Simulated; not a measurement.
# CaGeN: band-structure calculation

The run: band-structure calculation of CaGeN (P-6m2, 3 atoms in the cell). Method and program: DFT PBE, scalar-relativistic, plane waves, PAW, no spin polarisation.

The structure was made by a generator, so it may or may not be a known phase.

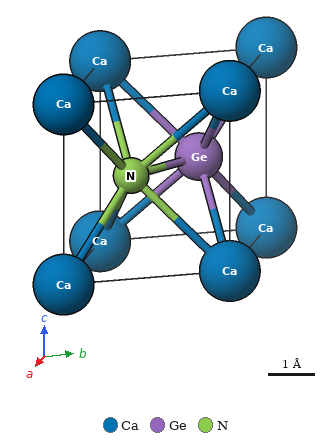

Figure 1. The structure as given in the input (ball-and-stick view of the cell of the calculation, seen slightly off an axis). An atom can appear more than once, as a periodic image. Near neighbours in the periodic cell (some may lie outside the picture): Ca has 6 Ge at 3.00 Å and 6 N at 3.00 Å; Ge has 6 Ca at 3.00 Å and 3 N at 2.20 Å; N has 6 Ca at 3.00 Å and 3 Ge at 2.20 Å.

## Input
```yaml
crystal:
  lattice:
    - [3.8136885184, 0.0, 0.0]
    - [-1.9068442592, 3.3027511391, 0.0]
    - [0.0, 0.0, 4.0655272501]
  atoms:
    - { symbol: Ca, position: [0.0, 0.0, 0.0] }
    - { symbol: Ge, position: [0.3333333333, 0.6666666667, 0.5] }
    - { symbol: "N", position: [0.6666666667, 0.3333333333, 0.5] }
basis:
  ecutwfc: 420
kpoints:
  mp_grid: { grid: [12, 12, 12] }
  band_path:
    path:
      - [[0.0, 0.0, 0.0], [0.5, 0.0, 0.0], [0.33333333, 0.33333333, 0.0], [0.0, 0.0, 0.0], [0.0, 0.0, 0.5], [0.5, 0.0, 0.5], [0.33333333, 0.33333333, 0.5], [0.0, 0.0, 0.5]]
      - [[0.5, 0.0, 0.5], [0.5, 0.0, 0.0]]
      - [[0.33333333, 0.33333333, 0.5], [0.33333333, 0.33333333, 0.0]]
    npoints: 14
hamiltonian:
  xc: pbe
scf:
  occupations: { method: gaussian, width: 0.1 }
  n_extra_bands: 7
output:
  forces: true
  stress: true
  eigenvalues: true
  populations: true
  dos: { projected: true, de: 0.02, nscf_kmesh: { grid: [15, 15, 15] } }
  bader: true
  write_density: true
  write_potential: true
  elf: true
  volumetric_format: npy
```

Launched with:
```bash
dft run input.yaml --threads 1 --pin off --max-ram 2560MiB --backend cpu --events-out ev --progress --plain --runs-dir out
```

## The program's output
```
scf.n_extra_bands = 7 over 15 filled bands (N_el = 29.0): the run solves 22 bands
Engine: dft, x86_64-unknown-linux-gnu
Pseudopotentials: kind: paw
Pseudopotential: Ca, paw, valence charge 10, recommended cutoff 420 eV (normal), Ca.paw
Pseudopotential: Ge, paw, valence charge 14, recommended cutoff 420 eV (normal), Ge.paw
Pseudopotential: N, paw, valence charge 5, recommended cutoff 420 eV (normal), N.paw
Functional definition: PBE
  parameter kappa = 0.804
  parameter beta = 0.06672455060314922
  exchange = pbe_x(kappa = kappa, mu = beta*pi^2/3)
  correlation = pbe_c(beta = beta)
Crystal: 3 atoms, lattice volume = 51.208 Å³
Basis set: ecut = 420 eV, 985 PW (Γ), exchange–correlation on 54×54×60 points (8 copies of the dense FFT grid, shifted against one another)
Bands: 22, of which v1, the nominal top of the filled ones, is band 15 counted from 1 (14 counted from 0)
Symmetry: 12 space group operations
Space group: P-6m2 (ITA 187), of the structure as read, at distance tolerance 3.7e-5 Å
k-points: 133 of 1728 (time reversal used)
Non-local potential: Ca, projectors of the file, l = 0: 3, l = 1: 2, l = 2: 2
Non-local potential: Ge, projectors of the file, l = 0: 2, l = 1: 2, l = 2: 3, l = 3: 1
Non-local potential: N, projectors of the file, l = 0: 2, l = 1: 2, l = 2: 1
PAW form: soft (Blöchl's): semilocal exchange-correlation on the pseudo side does not see the compensation charge
PAW one-centre angular grid: Ca, 110 points (default); XC on 64 Gauss nodes
PAW one-centre angular grid: Ge, 590 points (default); XC on 64 Gauss nodes
PAW one-centre angular grid: N, 110 points (default); XC on 64 Gauss nodes
Initial density: superposition of atomic densities (neutral atoms: chi_scale 0, normalization atom), corrected by the library's trained network
Initial wavefunctions: pseudopotential atomic-orbital guess
Functional: x = pbe(κ = 0.804, μ = 0.2195149727645171), c = pbe(β = 0.06672455060314922)
SCF iter   1: F=—  HF=-6495.807976 eV  |F-HF|=—  |Δ(HF+E_count)|=         —  Δρ=7.90e-3  dr2=3.97e-2  ethr=1.77e-3  ⟨swp⟩=7.3  Hψ=16518  notcnv=0
preconditioner: auto → Kerker (q_TF=auto, 2.482 Å⁻¹)  [metal: Δε(μ)=0.054 eV  Ē_g=20.409 eV  σ=0.100 eV  W_gap=0.28  n_scr=20 (ndim 8)  ℏωp=27.0 eV  f_vac=0.000  D(μ)=0.90/eV (n_scr^D=2)]
SCF iter   2: F=—  HF=-6495.803102 eV  |F-HF|=—  |Δ(HF+E_count)|=   4.87e-3  Δρ=3.74e-3  dr2=8.93e-3  ethr=1.37e-4  ⟨swp⟩=1.0  Hψ=3990  notcnv=0
SCF iter   3: F=—  HF=-6495.801047 eV  |F-HF|=—  |Δ(HF+E_count)|=   2.05e-3  Δρ=1.17e-3  dr2=2.08e-3  ethr=3.08e-5  ⟨swp⟩=1.1  Hψ=2747  notcnv=0
SCF iter   4: F=—  HF=-6495.800512 eV  |F-HF|=—  |Δ(HF+E_count)|=   5.35e-4  Δρ=5.36e-4  dr2=2.82e-4  ethr=7.17e-6  ⟨swp⟩=2.1  Hψ=4252  notcnv=0
SCF iter   5: F=—  HF=-6495.800442 eV  |F-HF|=—  |Δ(HF+E_count)|=   7.02e-5  Δρ=2.97e-4  dr2=4.92e-5  ethr=9.74e-7  ⟨swp⟩=2.1  Hψ=4169  notcnv=0
SCF iter   6: F=—  HF=-6495.800441 eV  |F-HF|=—  |Δ(HF+E_count)|=   1.32e-6  Δρ=8.49e-5  dr2=4.32e-6  ethr=1.70e-7  ⟨swp⟩=2.0  Hψ=4481  notcnv=0
SCF iter   7: F=—  HF=-6495.800443 eV  |F-HF|=—  |Δ(HF+E_count)|=   1.84e-6  Δρ=1.43e-5  dr2=1.67e-7  ethr=1.49e-8  ⟨swp⟩=2.0  Hψ=3149  notcnv=0
SCF iter   8: F=-6495.800443 eV  HF=-6495.800443 eV  |F-HF|=5.51e-10  |Δ(HF+E_count)|=   7.07e-8  Δρ=5.40e-6  dr2=1.57e-8  ethr=3.45e-10  ⟨swp⟩=11.0  Hψ=17806  notcnv=0
SCF 1 converged in 8 iterations: F = -6495.800443 eV  dr2 = 1.57e-8
  greatest PAW one-centre occupation: 0.998 electrons in one spin orbital (limit 2), on the Ge atom at site 1 (counted from 0), in its partial waves of l = 2
```

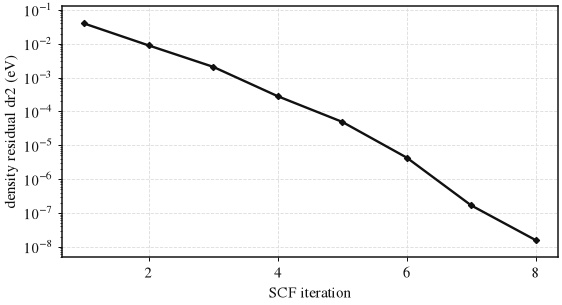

Figure 2. Convergence of the self-consistent field: density residual dr2 against the SCF iteration. The residual falls at every step.

```
NSCF: frozen V_eff on 129 k-points
NSCF: frozen V_eff on 216 k-points
SCF converged after 8 iterations
Free energy (F): -6495.800443 eV
Harris-Foulkes:  -6495.800443 eV  (|F-HF|=5.51e-10)
Internal energy: -6495.795837 eV  (E = F + TS)
E sigma→0 (E₀):  -6495.798140 eV
Entropy (-TS):   -0.004606 eV (-1.535 meV/atom)
Fermi energy:    9.889924 eV
--- Per-component energies (eV) ---
  E_band       = -240.493699
  E_kinetic    = 515.516145
  E_local      = -3178.266059  (includes V_loc(G=0)·N_el)
  E_nonlocal   = 526.573851
  E_hartree    = 1299.409227
  E_xc         = -273.234919
  E_vxc        = -312.525485  (∫ρ·V_xc dr)
  E_paw        = -3001.811995  (= ΣΔE_a)
  E_vpaw       = -390.610646  (= ΣTr[D̂ρ^β])
  E_aug_tail   = 0.000404  (compensation charges beyond the density's cutoff)
  E_ewald      = -2383.982491
  E_smearing   = -0.004606  (= −TS)
  E_closure    = -0.000000  (closes the sum)
  Σ components = -6495.800443   (vs F -6495.800443, Δ=0.00e0)
--- Forces (eV/Å), atoms counted from 1 ---
  atom   1  Ca    -0.00000000    -0.00000000     0.00000000
  atom   2  Ge     0.00000000     0.00000000     0.00000000
  atom   3  N      0.00000000    -0.00000000     0.00000000
  max |Σ_I F_I| component: 2.98e-16 eV/Å
--- Stress (GPa, compression-positive) ---
       -0.016790       0.000000       0.000000
        0.000000      -0.016790       0.000000
        0.000000       0.000000      -0.006178
  P = ⅓ Tr σ = -0.0133 GPa (-0.133 kbar)
--- Band table (eV; the first three rows and the last of 133) ---
  k-point 0: bands = ["-31.2272", "-14.8007", "-14.8007", "-14.6976", "-14.6976", "-14.6806", "-12.3311", "-12.1732", "-12.1732", "-5.3672", "4.1675", "6.3064", "6.3064", "6.5432", "10.2425", "12.0742", "12.0742", "13.0223", "13.9159", "13.9159", "14.5947", "14.5947"]
  k-point 1: bands = ["-31.2270", "-14.8006", "-14.8006", "-14.6979", "-14.6979", "-14.6803", "-12.3392", "-12.1727", "-12.1727", "-5.3458", "4.1804", "6.3194", "6.3194", "6.3941", "10.3609", "11.9733", "11.9733", "12.9514", "13.8154", "13.8154", "14.7937", "14.7937"]
  k-point 2: bands = ["-31.2262", "-14.8002", "-14.8002", "-14.6987", "-14.6987", "-14.6795", "-12.3612", "-12.1712", "-12.1712", "-5.2866", "4.2153", "6.0357", "6.3558", "6.3558", "10.6053", "11.7493", "11.7493", "12.8606", "13.5728", "13.5728", "15.2724", "15.2724"]
  k-point 132: bands = ["-31.2075", "-14.8015", "-14.7906", "-14.7114", "-14.7004", "-14.6603", "-12.3641", "-12.2857", "-12.2637", "-4.1799", "0.8102", "4.3875", "6.7449", "7.7795", "10.8294", "11.5005", "13.9834", "14.3095", "14.5514", "14.6406", "14.7657", "15.5360"]
--- Löwdin populations: 3 sites ---
  site symbol       q [e]
     0     Ca      8.3238
     1     Ge     14.3355
     2      N      5.9189
  spilling = 0.014543 (of n_electrons = 29.000000)
--- Bader charges: 3 sites ---
  site symbol  charge [e]  shift [e]
     0     Ca      1.3329     0.0000
     1     Ge      0.0561     0.0000
     2      N     -1.3890     0.0000
  estimated error of the sums over rays = 3.9e-4 e
```

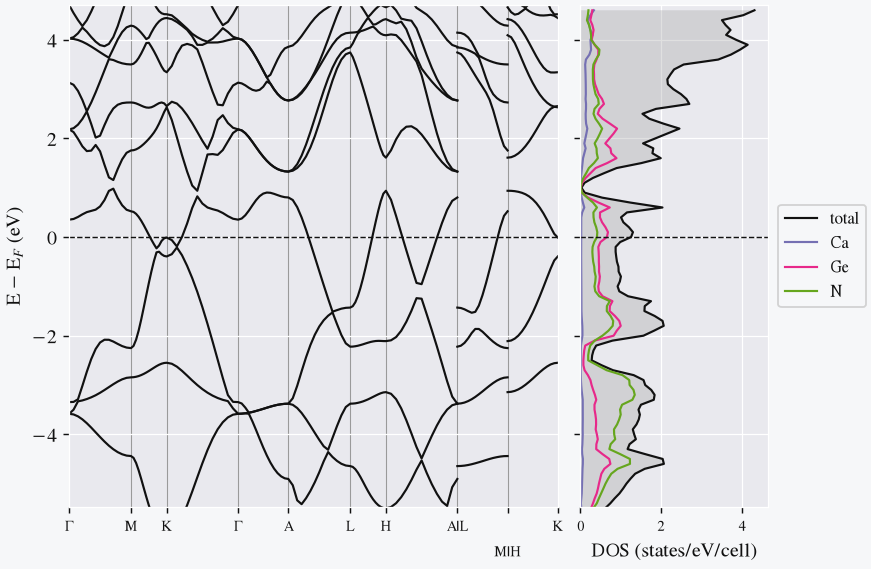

Figure 3. Band structure along Γ–M–K–Γ–A–L–H–A|L–M|H–K and density of states (projected on Löwdin-orthogonalised atomic shells), with energies from the Fermi level. Bands cross the Fermi level: a metal at this level of theory.

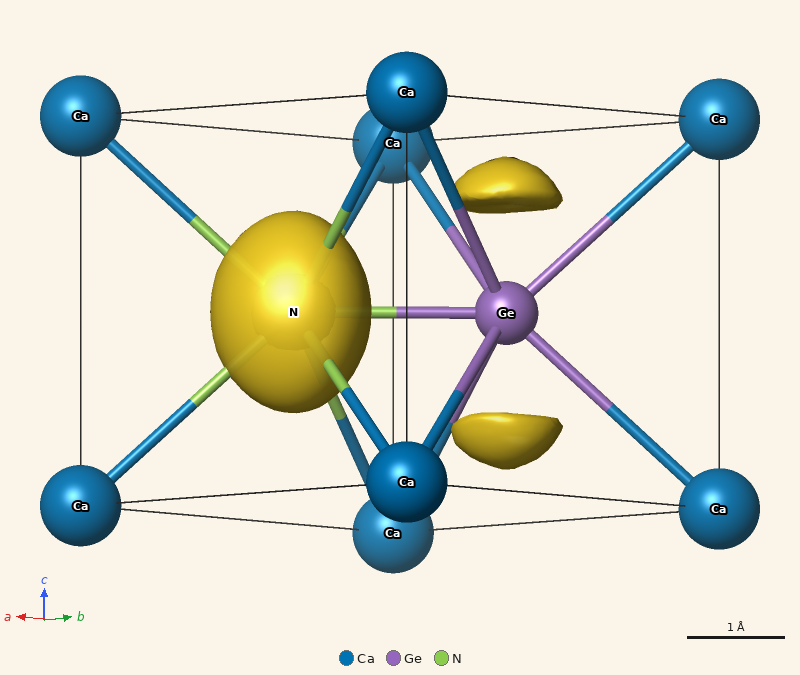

Figure 4. Isosurface of the ELF at 0.7 (yellow), seen at an oblique angle. Only the valence region is drawn (cores and ρ < 0.01 e/Å³ removed). Sticks mark near contacts. The outline is the cell set on symmetry axes. Values along the shortest contacts: Ge–N (2.20 Å): the ELF is about 0.35 at the midpoint. Ca–Ge (3.00 Å): the ELF peaks at about 0.55 in the valence shell of Ge, 1.2 Å from its nucleus, and drops to about 0.05 between the two atoms (ionic bonding with no shared pair). The fields are those of the smooth PAW valence density.

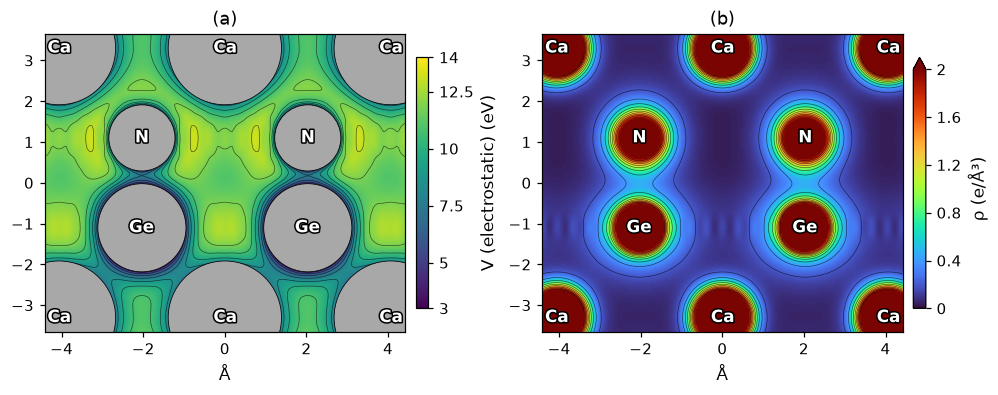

Figure 5. (a) electrostatic potential (local pseudopotential plus Hartree) felt by an electron; (b) valence pseudo-density on the (110) plane of the conventional cell. Grey discs, where drawn, cover atomic cores. Ge–N (2.20 Å): ρ at the midpoint is about 0.47 e/Å³. Ca–Ge (3.00 Å): the density is about 0.14 e/Å³ at the midpoint. Ca–N (3.00 Å): ρ is about 0.1 e/Å³ halfway. Away from the nuclei the density in this plane falls to 0.03 e/Å³ at its lowest. Outside the cores the potential energy rises away from the atoms and is highest about 1.3 Å from the nearest atoms; outside the discs it spans about 10 eV, and its zero is arbitrary.

## Results in brief

- outcome: converged
- space group (tolerance 0.01 Å): P-6m2 (187)
- electrons treated: 29
- free energy: −6495.8004 eV
- Fermi energy: 9.890 eV
- gap on the k-point mesh: none (metallic)
- pressure: −0.01 GPa
- largest force (length of the vector): under 0.001 eV/Å
- hardware: 1 thread of AMD EPYC (Zen 3), 32 GiB of memory available, shared host
- wall time: 64 s
- peak memory: 0.49 GiB

The cell holds an odd number of electrons but the run has no spin polarisation, so a band is left half filled.
